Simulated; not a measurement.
# LaCoO3: one cell, many SCF starts

Wanted: the lowest electronic state of LaCoO3 in this cell. One SCF may end in a higher state, so several starts are tried. System: LaCoO3, the deposited crystal structure (space group Pm-3m, primitive cell doubled); the cell holds 10 atoms. Source: COD entry 4124852; the sample's temperature and pressure aren't taken into account.

Computed with an electronic-structure code (DFT PBE, PAW, plane waves, scalar-relativistic, unless a step's input says otherwise).

## (1) The starting structure

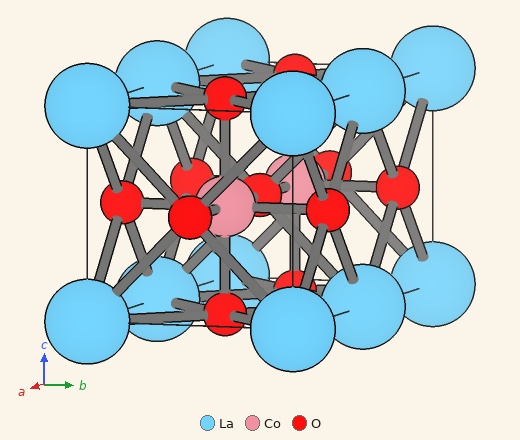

The starting structure, seen slightly off an axis (lanthanum blue, cobalt pink, oxygen red). Atoms on the faces are drawn again on the opposite ones.

Structure file:

```
CELL_PARAMETERS angstrom
7.64000 0.00000 0.00000
0.00000 3.82000 0.00000
0.00000 0.00000 3.82000
ATOMIC_POSITIONS crystal
La 0.00000 0.00000 0.00000
La 0.50000 0.00000 0.00000
Co 0.25000 0.50000 0.50000
Co 0.75000 0.50000 0.50000
O 0.25000 0.50000 0.00000
O 0.75000 0.50000 0.00000
O 0.00000 0.50000 0.50000
O 0.50000 0.50000 0.50000
O 0.25000 0.00000 0.50000
O 0.75000 0.00000 0.50000
```

Atoms are counted from 1 in the order of input.yaml (O10 and so on).

Planned first: parallel moments, plain SCF; opposed moments +-, plain SCF; no spin polarisation; spin on, no moments given (the program may seed its own), plain SCF. Further starts follow from what these give.

A plain SCF has the search for lower states switched off and ends at the first converged state. 

The total moment includes the space between the atomic spheres.

## (2) Parallel moments, plain SCF

input.yaml

```yaml
crystal:
  lattice:
    - [7.64, 0.0, 0.0]
    - [0.0, 3.82, 0.0]
    - [0.0, 0.0, 3.82]
  atoms:
    - { symbol: La, position: [0.0, 0.0, 0.0] }
    - { symbol: La, position: [0.5, 0.0, 0.0] }
    - { symbol: Co, position: [0.25, 0.5, 0.5], spin: 3.0 }
    - { symbol: Co, position: [0.75, 0.5, 0.5], spin: 3.0 }
    - { symbol: O, position: [0.25, 0.5, 0.0] }
    - { symbol: O, position: [0.75, 0.5, 0.0] }
    - { symbol: O, position: [0.0, 0.5, 0.5] }
    - { symbol: O, position: [0.5, 0.5, 0.5] }
    - { symbol: O, position: [0.25, 0.0, 0.5] }
    - { symbol: O, position: [0.75, 0.0, 0.5] }
magnetization:
  spin_polarized: true
hamiltonian:
  xc: pbe
  pseudopotentials: { kind: paw }
basis:
  ecutwfc: 420
kpoints:
  mp_grid: { grid: [3, 5, 5] }
scf:
  occupations: { method: fermi_dirac, width: 0.02 }
  lower_state_search: "off"
output:
  forces: true
  stress: true
```

Launch:

```bash
$ dft run input.yaml --threads 4 --pin off --max-ram 9216MiB --backend cpu --events-out ev --progress --plain --runs-dir out
```

The program printed (excerpt; [...] marks lines left out):

```text
[...]
Pseudopotentials: kind: paw
Pseudopotential: La, paw, valence charge 11, recommended cutoff 420 eV (normal), La.paw
Pseudopotential: Co, paw, valence charge 17, recommended cutoff 420 eV (normal), Co.paw
Pseudopotential: O, paw, valence charge 6, recommended cutoff 420 eV (normal), O.paw
Functional definition: PBE
[...]
Crystal: 10 atoms, lattice volume = 111.486 Å³
Basis set: ecut = 420 eV, 2153 PW (Γ), exchange–correlation on 108×54×54 points (8 copies of the dense FFT grid, shifted against one another)
Bands: 59, of which v1, the nominal top of the filled ones, is band 46 counted from 1 (45 counted from 0)
Symmetry: 32 space group operations
Space group: Pm-3m (ITA 221), of the structure as read, at distance tolerance 4.8e-5 Å
Magnetic group: BNS 221.92 (UNI 1594), of the structure as read, at distance tolerance 4.8e-5 Å
k-points: 12 of 75
[...]
Starting moments: Σ|m| = 6 μB on 2 of 10 sites
[...]
SCF iter   1: F=—  HF=-26164.835433 eV  |F-HF|=—  |Δ(HF+E_count)|=         —  Δρ=1.42e-1 (↑4.98e-2 ↓1.42e-1)  dr2=1.59e1  dr2_m=6.58e0  M=3.139 μB ∫|m|=3.343 μB  β_m=0.30  ethr=3.10e-3  ⟨swp⟩=3.2  Hψ=5091  notcnv=0
[...]
spin=Collinear: Kerker preconditioning applied to the charge; magnetization (m = ρ↑ − ρ↓) channel mixes plain (no charge-response kernel on spin).
[...]
spin-set hold released at iteration 2 (the charge has settled, or the pull on large starting moments outlasts its swing): the magnetisation degrees of freedom join the quasi-Newton model from the next iteration; the mixer history was flushed
[...]
SCF iter  24: F=-26164.105945 eV  HF=-26164.105945 eV  |F-HF|=2.87e-9  |Δ(HF+E_count)|=   3.40e-7  Δρ=1.37e-6 (↑7.76e-7 ↓1.37e-6)  dr2=3.94e-9  dr2_m=2.11e-10  M=2.053 μB ∫|m|=2.294 μB  ethr=3.58e-11  ⟨swp⟩=2.2  Hψ=5223  notcnv=0
[...]
SCF converged after 24 iterations
an eigenvalue changed by more than its tolerance at an iteration that met the thresholds in force, so the SCF went on 2 times, its first undamped step at iteration 22: the last check found none over its tolerance
Magnetization: 2.0531 μB (47.0266 up, 44.9734 down)
Absolute magnetization: 2.3083 μB (∫|ρ↑−ρ↓|, with the PAW one-centre terms)
Spin contamination: 0.0376 ħ² per cell (⟨S²⟩ above its minimum at these occupations)
[...]
Free energy (F): -26164.105945 eV
[...]
E sigma→0 (E₀):  -26164.098035 eV
Entropy (-TS):   -0.015820 eV (-1.582 meV/atom)
Fermi energy:    14.011030 eV
[...]
--- Forces (eV/Å), atoms counted from 1 ---
  atom   1  La    -0.00000000    -0.00000000     0.00000000
  atom   2  La     0.00000000    -0.00000000     0.00000000
  atom   3  Co     0.00000000     0.00000000     0.00000000
  atom   4  Co     0.00000000     0.00000000     0.00000000
  atom   5  O     -0.00000000     0.00000000     0.00000000
  atom   6  O     -0.00000000     0.00000000     0.00000000
  atom   7  O      0.00000000     0.00000000    -0.00000000
  atom   8  O      0.00000000    -0.00000000    -0.00000000
[...]
--- Stress (GPa, compression-positive) ---
       -0.068263      -0.000000       0.000000
       -0.000000       1.226449       0.000000
       -0.000000       0.000000       1.226449
  P = ⅓ Tr σ = 0.7949 GPa (7.949 kbar)
```

Wall time 7.4 s (4 threads of Arm Neoverse V2, shared host); peak memory 0.59 GiB.

End: ferromagnetic, site moments Co3 0.93, Co4 0.93 μB, total 2.05 μB per cell, no gap on the k-mesh.

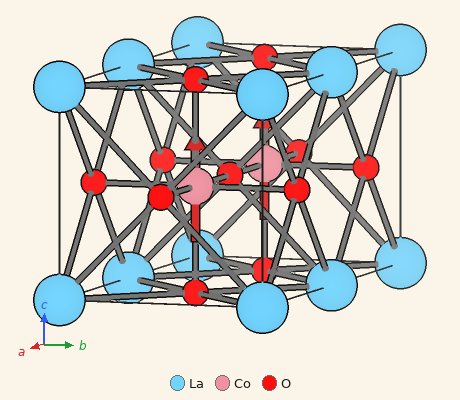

The moments of this state as arrows, longer for larger moments (red one way, blue the other). Without spin-orbit coupling their common direction is free.

## (3) Opposed moments +-, plain SCF

Changes to input.yaml since step 2:

```diff
@@ -9,3 +9,3 @@
     - { symbol: Co, position: [0.25, 0.5, 0.5], spin: 3.0 }
-    - { symbol: Co, position: [0.75, 0.5, 0.5], spin: 3.0 }
+    - { symbol: Co, position: [0.75, 0.5, 0.5], spin: -3.0 }
     - { symbol: O, position: [0.25, 0.5, 0.0] }
```

Launch:

```bash
$ dft run input.yaml --threads 4 --pin off --max-ram 9216MiB --backend cpu --events-out ev --progress --plain --runs-dir out
```

The program printed (excerpt; [...] marks lines left out):

```text
[... 13 lines as in an earlier run ...]
Symmetry: 16 space group operations
Space group: P4/mmm (ITA 123), of the structure as read, at distance tolerance 4.8e-5 Å
Magnetic group: BNS 123.348 (UNI 1008), of the structure as read, at distance tolerance 4.8e-5 Å
[... 9 lines as in an earlier run ...]
Starting moments: Σ|m| = 6 μB on 2 of 10 sites
Starting magnetic order: antiferromagnet; a translation exchanges its spin sublattices: spin-degenerate at every k-point
[... 2 lines as in an earlier run ...]
spin-down is spin-up translated by (0.5, 0, 0): one eigenproblem is solved per k-point and the antiferromagnetic symmetry of the starting moments is kept exactly by this SCF (crystal.symmetry.spin_inversion_symmetry: false solves both channels; [...]
Absolute magnetization: 2.0231 μB (∫|ρ↑−ρ↓|, with the PAW one-centre terms)
Spin contamination: 0.8071 ħ² per cell (⟨S²⟩ above its minimum at these occupations)
[...]
Free energy (F): -26164.032003 eV
[...]
E sigma→0 (E₀):  -26164.026612 eV
Entropy (-TS):   -0.010783 eV (-1.078 meV/atom)
Fermi energy:    13.999405 eV
[...]
--- Forces (eV/Å), atoms counted from 1 ---
  atom   1  La     0.00000000    -0.00000000     0.00000000
  atom   2  La    -0.00000000     0.00000000     0.00000000
  atom   3  Co     0.00000000     0.00000000     0.00000000
  atom   4  Co     0.00000000    -0.00000000     0.00000000
  atom   5  O      0.00000000     0.00000000     0.00000000
  atom   6  O     -0.00000000     0.00000000     0.00000000
  atom   7  O     -0.00000000     0.00000000     0.00000000
  atom   8  O      0.00000000    -0.00000000     0.00000000
[...]
--- Stress (GPa, compression-positive) ---
        2.043765      -0.000000       0.000000
       -0.000000       0.085315       0.000000
        0.000000       0.000000       0.085315
  P = ⅓ Tr σ = 0.7381 GPa (7.381 kbar)
```

Run time: 3.3 s. Hardware: 4 threads of Arm Neoverse V2, shared host; peak memory 0.58 GiB.

The state reached is antiferromagnetic (magnetic neighbours of Co4 with a moment over 0.3 of its own that point the other way: 2 of 6 at 3.82 Å, 8 of 12 at 5.40 Å), site moments Co3 0.83, Co4 -0.83 μB, total 0.00 μB per cell, no gap on the k-mesh. Against step 2, the lowest until now, it is 7.4 meV/atom higher.

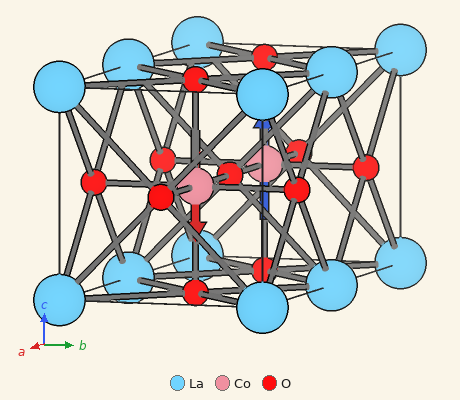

Arrows show the site moments: red and blue are opposite signs, and length grows with size. The axis is drawn upright for the eye.

## (4) No spin polarisation

Changes to input.yaml since step 3:

```diff
@@ -8,4 +8,4 @@
     - { symbol: La, position: [0.5, 0.0, 0.0] }
-    - { symbol: Co, position: [0.25, 0.5, 0.5], spin: 3.0 }
-    - { symbol: Co, position: [0.75, 0.5, 0.5], spin: -3.0 }
+    - { symbol: Co, position: [0.25, 0.5, 0.5] }
+    - { symbol: Co, position: [0.75, 0.5, 0.5] }
     - { symbol: O, position: [0.25, 0.5, 0.0] }
@@ -16,4 +16,2 @@
     - { symbol: O, position: [0.75, 0.0, 0.5] }
-magnetization:
-  spin_polarized: true
 hamiltonian:
```

Launch:

```bash
$ dft run input.yaml --threads 4 --pin off --max-ram 9216MiB --backend cpu --events-out ev --progress --plain --runs-dir out
```

The program printed (excerpt; [...] marks lines left out):

```text
[... 12 lines as in an earlier run ...]
Bands: 56, of which v1, the nominal top of the filled ones, is band 46 counted from 1 (45 counted from 0)
[... 10 lines as in an earlier run ...]
[...]
[... 2 lines as in an earlier run ...]
SCF iter   1: F=—  HF=-26163.945385 eV  |F-HF|=—  |Δ(HF+E_count)|=         —  Δρ=8.70e-3  dr2=3.62e-2  ethr=1.77e-3  ⟨swp⟩=4.8  Hψ=2576  notcnv=0  defer=1
[...]
SCF iter   7: F=-26163.939689 eV  HF=-26163.939689 eV  |F-HF|=1.11e-8  |Δ(HF+E_count)|=   1.62e-7  Δρ=7.37e-6  dr2=6.13e-8  ethr=1.09e-10  ⟨swp⟩=5.1  Hψ=2418  notcnv=0
[...]
SCF converged after 7 iterations
Free energy (F): -26163.939689 eV
[...]
E sigma→0 (E₀):  -26163.932538 eV
Entropy (-TS):   -0.014304 eV (-1.430 meV/atom)
Fermi energy:    13.831651 eV
[...]
--- Forces (eV/Å), atoms counted from 1 ---
  atom   1  La    -0.00000000     0.00000000     0.00000000
  atom   2  La    -0.00000000     0.00000000     0.00000000
  atom   3  Co     0.00000000     0.00000000     0.00000000
  atom   4  Co     0.00000000     0.00000000     0.00000000
  atom   5  O      0.00000000     0.00000000     0.00000000
  atom   6  O      0.00000000     0.00000000     0.00000000
  atom   7  O     -0.00000000    -0.00000000    -0.00000000
  atom   8  O     -0.00000000     0.00000000    -0.00000000
[...]
--- Stress (GPa, compression-positive) ---
       -0.764253      -0.000000      -0.000000
       -0.000000      -0.670734       0.000000
       -0.000000       0.000000      -0.670734
  P = ⅓ Tr σ = -0.7019 GPa (-7.019 kbar)
```

Run time: 1.3 s. Hardware: 4 threads of Arm Neoverse V2, shared host; peak memory 0.51 GiB.

End: non-magnetic (no spin polarisation), no gap on the k-mesh. Against step 2, the lowest until now, it is 16.6 meV/atom higher.

## (5) Spin on, no moments given (the program may seed its own), plain SCF

Changes to input.yaml since step 4:

```diff
@@ -29 +29,3 @@
   stress: true
+magnetization:
+  spin_polarized: true
```

Launch:

```bash
$ dft run input.yaml --threads 4 --pin off --max-ram 9216MiB --backend cpu --events-out ev --progress --plain --runs-dir out
```

The program printed (excerpt; [...] marks lines left out):

```text
band count auto-derived: 59 (N_el = 92.0; filled up to band 46; 56 by the electrons, moments and atoms)
[... 26 lines as in an earlier run ...]
SCF iter   1: F=—  HF=-26166.575595 eV  |F-HF|=—  |Δ(HF+E_count)|=         —  Δρ=9.84e-2 (↑9.84e-2 ↓9.84e-2)  dr2=3.26e1  dr2_m=0.00e0  M=0.000 μB ∫|m|=0.000 μB  β_m=0.30  ethr=3.10e-3  ⟨swp⟩=3.5  Hψ=2575  notcnv=0
[...]
[... 1 line as in an earlier run ...]
[...]
[... 1 line as in an earlier run ...]
[...]
SCF iter  23: F=-26164.105945 eV  HF=-26164.105945 eV  |F-HF|=3.71e-9  |Δ(HF+E_count)|=   7.41e-8  Δρ=2.90e-6 (↑2.02e-6 ↓2.90e-6)  dr2=9.23e-9  dr2_m=2.17e-9  M=2.053 μB ∫|m|=2.294 μB  ethr=7.27e-11  ⟨swp⟩=2.4  Hψ=4942  notcnv=0
[...]
SCF converged after 23 iterations
Magnetization: 2.0531 μB (47.0266 up, 44.9734 down)
Absolute magnetization: 2.3085 μB (∫|ρ↑−ρ↓|, with the PAW one-centre terms)
Spin contamination: 0.0376 ħ² per cell (⟨S²⟩ above its minimum at these occupations)
[...]
Free energy (F): -26164.105945 eV
[...]
E sigma→0 (E₀):  -26164.098044 eV
Entropy (-TS):   -0.015802 eV (-1.580 meV/atom)
Fermi energy:    14.010953 eV
[... 32 lines left out: energy terms, forces, stress ...]
```

It took 6.2 s on 4 threads of Arm Neoverse V2, shared host; peak memory 0.56 GiB.

Nothing new: the 23 iterations lead to the state found in step 2 (ferromagnetic).

## (6) Parallel moments scaled by 0.2, plain SCF

Changes to input.yaml since step 5:

```diff
@@ -8,4 +8,4 @@
     - { symbol: La, position: [0.5, 0.0, 0.0] }
-    - { symbol: Co, position: [0.25, 0.5, 0.5] }
-    - { symbol: Co, position: [0.75, 0.5, 0.5] }
+    - { symbol: Co, position: [0.25, 0.5, 0.5], spin: 0.6 }
+    - { symbol: Co, position: [0.75, 0.5, 0.5], spin: 0.6 }
     - { symbol: O, position: [0.25, 0.5, 0.0] }
@@ -16,2 +16,4 @@
     - { symbol: O, position: [0.75, 0.0, 0.5] }
+magnetization:
+  spin_polarized: true
 hamiltonian:
@@ -29,3 +31 @@
   stress: true
-magnetization:
-  spin_polarized: true
```

Launch:

```bash
$ dft run input.yaml --threads 4 --pin off --max-ram 9216MiB --backend cpu --events-out ev --progress --plain --runs-dir out
```

The program printed (excerpt; [...] marks lines left out):

```text
[... 12 lines as in an earlier run ...]
Bands: 57, of which v1, the nominal top of the filled ones, is band 46 counted from 1 (45 counted from 0)
[... 12 lines as in an earlier run ...]
Starting moments: Σ|m| = 1.2 μB on 2 of 10 sites
[... 2 lines as in an earlier run ...]
SCF iter   1: F=—  HF=-26166.613509 eV  |F-HF|=—  |Δ(HF+E_count)|=         —  Δρ=9.41e-2 (↑9.41e-2 ↓9.10e-2)  dr2=2.81e1  dr2_m=9.87e-2  M=1.835 μB ∫|m|=1.835 μB  β_m=1.00  ethr=3.10e-3  ⟨swp⟩=3.5  Hψ=5030  notcnv=0
[...]
[... 1 line as in an earlier run ...]
[...]
spin-set hold released at iteration 6 (site moments contracting): the magnetisation degrees of freedom join the quasi-Newton model from the next iteration; the mixer history was flushed
[...]
SCF iter  43: F=-26164.105945 eV  HF=-26164.105945 eV  |F-HF|=9.57e-10  |Δ(HF+E_count)|=    0.00e0  Δρ=2.44e-6 (↑1.02e-6 ↓2.44e-6)  dr2=1.97e-9  dr2_m=1.66e-9  M=2.053 μB ∫|m|=2.294 μB  ethr=2.14e-12  ⟨swp⟩=2.3  Hψ=5165  notcnv=0
[...]
SCF converged after 43 iterations
Stability not told: the lowest value that the SCF's own minimisation read on its close, 1.1e-1 (residual 5.4e-4), is positive but too near zero to vouch for directions that it does not look along: no lower mode is shown, and none is ruled out
Magnetization: 2.0531 μB (47.0266 up, 44.9734 down)
Absolute magnetization: 2.3083 μB (∫|ρ↑−ρ↓|, with the PAW one-centre terms)
Spin contamination: 0.0376 ħ² per cell (⟨S²⟩ above its minimum at these occupations)
[...]
Free energy (F): -26164.105945 eV
[...]
E sigma→0 (E₀):  -26164.098035 eV
Entropy (-TS):   -0.015820 eV (-1.582 meV/atom)
Fermi energy:    14.011019 eV
[... 37 lines left out: energy terms, forces, stress, bands ...]
```

Wall time 25 s (4 threads of Arm Neoverse V2, shared host); peak memory 0.82 GiB.

This is the state of step 2 again (ferromagnetic), after 43 iterations.

## (7) Moments +- scaled by 0.5, plain SCF

Changes to input.yaml since step 6:

```diff
@@ -8,4 +8,4 @@
     - { symbol: La, position: [0.5, 0.0, 0.0] }
-    - { symbol: Co, position: [0.25, 0.5, 0.5], spin: 0.6 }
-    - { symbol: Co, position: [0.75, 0.5, 0.5], spin: 0.6 }
+    - { symbol: Co, position: [0.25, 0.5, 0.5], spin: 1.5 }
+    - { symbol: Co, position: [0.75, 0.5, 0.5], spin: -1.5 }
     - { symbol: O, position: [0.25, 0.5, 0.0] }
```

Launch:

```bash
$ dft run input.yaml --threads 4 --pin off --max-ram 9216MiB --backend cpu --events-out ev --progress --plain --runs-dir out
```

The program printed (excerpt; [...] marks lines left out):

```text
[... 12 lines as in an earlier run ...]
Bands: 58, of which v1, the nominal top of the filled ones, is band 46 counted from 1 (45 counted from 0)
[... 12 lines as in an earlier run ...]
Starting moments: Σ|m| = 3 μB on 2 of 10 sites
Starting magnetic order: antiferromagnet; a translation exchanges its spin sublattices: spin-degenerate at every k-point
[... 3 lines as in an earlier run ...]
SCF iter   1: F=—  HF=-26166.249123 eV  |F-HF|=—  |Δ(HF+E_count)|=         —  Δρ=8.93e-2 (↑8.93e-2 ↓8.93e-2)  dr2=2.33e1  dr2_m=9.21e-1  M=0.000 μB ∫|m|=2.015 μB  β_m=0.30  ethr=3.10e-3  ⟨swp⟩=3.8  Hψ=2480  notcnv=0
[...]
[... 1 line as in an earlier run ...]
[...]
[... 1 line as in an earlier run ...]
[...]
spin-set hold released at iteration 6 (site moments contracting): the magnetisation degrees of freedom join the quasi-Newton model from the next iteration; the mixer history was flushed
[...]
SCF iter  17: F=-26164.032003 eV  HF=-26164.032003 eV  |F-HF|=1.08e-8  |Δ(HF+E_count)|=   7.09e-9  Δρ=2.62e-6 (↑2.62e-6 ↓2.62e-6)  dr2=1.83e-8  dr2_m=6.84e-10  M=0.000 μB ∫|m|=2.014 μB  ethr=1.09e-10  ⟨swp⟩=4.1  Hψ=2783  notcnv=0
[...]
SCF converged after 17 iterations
Magnetization: 0.0000 μB (46.0000 up, 46.0000 down)
Absolute magnetization: 2.0231 μB (∫|ρ↑−ρ↓|, with the PAW one-centre terms)
Spin contamination: 0.8071 ħ² per cell (⟨S²⟩ above its minimum at these occupations)
[...]
Free energy (F): -26164.032003 eV
[...]
E sigma→0 (E₀):  -26164.026612 eV
Entropy (-TS):   -0.010781 eV (-1.078 meV/atom)
Fermi energy:    13.999397 eV
[... 32 lines left out: energy terms, forces, stress ...]
```

Run time: 2.8 s. Hardware: 4 threads of Arm Neoverse V2, shared host; peak memory 0.55 GiB.

This is the state of step 3 again (antiferromagnetic), after 17 iterations.

## (8) A moment on one site alone, plain SCF

Changes to input.yaml since step 7:

```diff
@@ -8,4 +8,4 @@
     - { symbol: La, position: [0.5, 0.0, 0.0] }
-    - { symbol: Co, position: [0.25, 0.5, 0.5], spin: 1.5 }
-    - { symbol: Co, position: [0.75, 0.5, 0.5], spin: -1.5 }
+    - { symbol: Co, position: [0.25, 0.5, 0.5] }
+    - { symbol: Co, position: [0.75, 0.5, 0.5], spin: 3.0 }
     - { symbol: O, position: [0.25, 0.5, 0.0] }
@@ -31 +31,5 @@
   stress: true
+  write_density: true
+  write_potential: true
+  elf: true
+  volumetric_format: npy
```

Launch:

```bash
$ dft run input.yaml --threads 4 --pin off --max-ram 9216MiB --backend cpu --events-out ev --progress --plain --runs-dir out
```

The program printed (excerpt; [...] marks lines left out):

```text
[... 15 lines as in an earlier run ...]
Magnetic group: BNS 123.339 (UNI 999), of the structure as read, at distance tolerance 4.8e-5 Å
[... 9 lines as in an earlier run ...]
Starting moments: Σ|m| = 3 μB on 1 of 10 sites
[... 2 lines as in an earlier run ...]
SCF iter   1: F=—  HF=-26166.233452 eV  |F-HF|=—  |Δ(HF+E_count)|=         —  Δρ=1.02e-1 (↑9.39e-2 ↓1.02e-1)  dr2=3.23e1  dr2_m=1.47e0  M=2.053 μB ∫|m|=2.271 μB  β_m=0.30  ethr=3.10e-3  ⟨swp⟩=3.3  Hψ=4971  notcnv=0
[...]
[... 1 line as in an earlier run ...]
[...]
spin-set hold released at iteration 11 (the charge has settled, or the pull on large starting moments outlasts its swing): the magnetisation degrees of freedom join the quasi-Newton model from the next iteration; the mixer history was flushed
[...]
SCF iter  57: F=-26164.105945 eV  HF=-26164.105945 eV  |F-HF|=1.57e-8  |Δ(HF+E_count)|=   2.93e-8  Δρ=2.87e-6 (↑1.65e-6 ↓2.87e-6)  dr2=2.61e-8  dr2_m=1.26e-9  M=2.053 μB ∫|m|=2.294 μB  ethr=1.09e-10  ⟨swp⟩=15.6  Hψ=10511  notcnv=0
[...]
SCF converged after 57 iterations
Magnetization: 2.0531 μB (47.0266 up, 44.9734 down)
Absolute magnetization: 2.3083 μB (∫|ρ↑−ρ↓|, with the PAW one-centre terms)
Spin contamination: 0.0376 ħ² per cell (⟨S²⟩ above its minimum at these occupations)
[...]
Free energy (F): -26164.105945 eV
[...]
E sigma→0 (E₀):  -26164.098036 eV
Entropy (-TS):   -0.015817 eV (-1.582 meV/atom)
Fermi energy:    14.010992 eV
[... 37 lines left out: energy terms, forces, stress, bands ...]
```

It took 13 s on 4 threads of Arm Neoverse V2, shared host; peak memory 0.57 GiB.

The run ends in the same state as step 2 (ferromagnetic); it took 57 iterations.

(Part 1 of 2 ends here.)
